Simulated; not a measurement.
# Lattice vibrations of CuCl along high-symmetry lines

Nantokite (CuCl, space group F4̄3m, No. 216), a = 5.208 Å. The phonons were computed with LDA by linear response on a 4 × 4 × 4 mesh of wavevectors (a plane-wave cutoff of 420 eV and 8 × 8 × 8 k-points), at the computed lattice constants. Acoustic and optical branches have colours of their own.

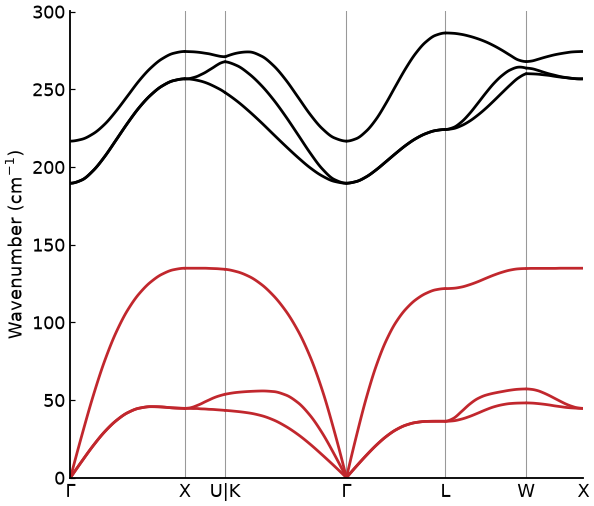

**What is the widest gap in the spectrum on these lines?** It runs from 135 to 190 cm⁻¹, with three branches below it.

**Which of the acoustic branches coincide along a line from Γ?** Along Γ–X, for example, the two lowest branches coincide: they are the transverse acoustic pair, which reaches 44.6 cm⁻¹ at X.

**What do the slopes of the acoustic branches at Γ tell?** The slopes of the acoustic branches next to Γ give speeds of sound towards X of 1.7 km/s for the two transverse waves and 4.3 km/s for the longitudinal one.

**What is the highest frequency on the path, in cm⁻¹ and in THz?** 286 cm⁻¹, which is 8.58 THz.

Close to Γ the long-range electric field of the longitudinal optical vibrations matters: towards X the highest mode starts at 217 cm⁻¹, while without that field no zone-centre mode would lie above 190 cm⁻¹.

The run (DFPT phonons, LDA, CuCl, 2 atoms, k-mesh 8×8×8, cutoff 420 eV, q-mesh 4×4×4) took 2.2 min on 4 threads of Arm Neoverse N1, shared host.
